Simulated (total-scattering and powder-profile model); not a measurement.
# When intensities mislead: texture in AlBO₃

AlBO₃ (space group R3̄c, No. 167); a = 4.464 Å and c = 13.745 Å. The lines were simulated for X-rays of 0.4959 Å, once for crystallites that point in all directions alike and once for a sample with a preferred orientation. Lines that stand closer than their width are drawn as one, and each pattern is scaled to its own strongest.

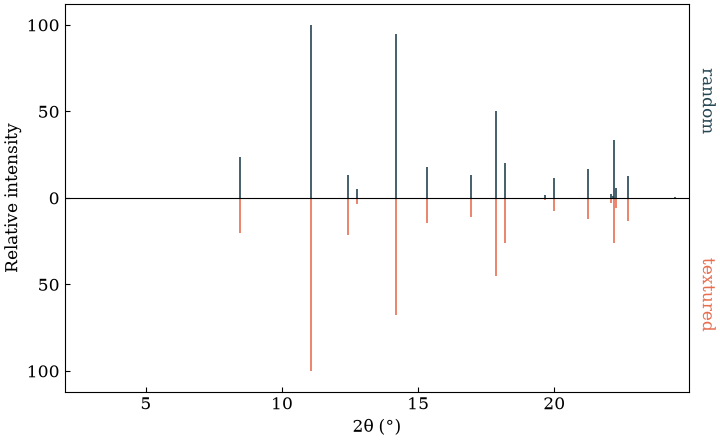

(113) at 14.2° changes most, from 95 % to 68 % of the strongest peak. The texture follows the March–Dollase function with parameter 1.5, over 1: crystallites lie mostly with (110) planes (on hexagonal axes) standing on the sample's surface, as needles do, and reflections of planes near to (110) lose. Positions don't change, so such a pattern still fits the lattice but not the intensities that the structure alone would give.
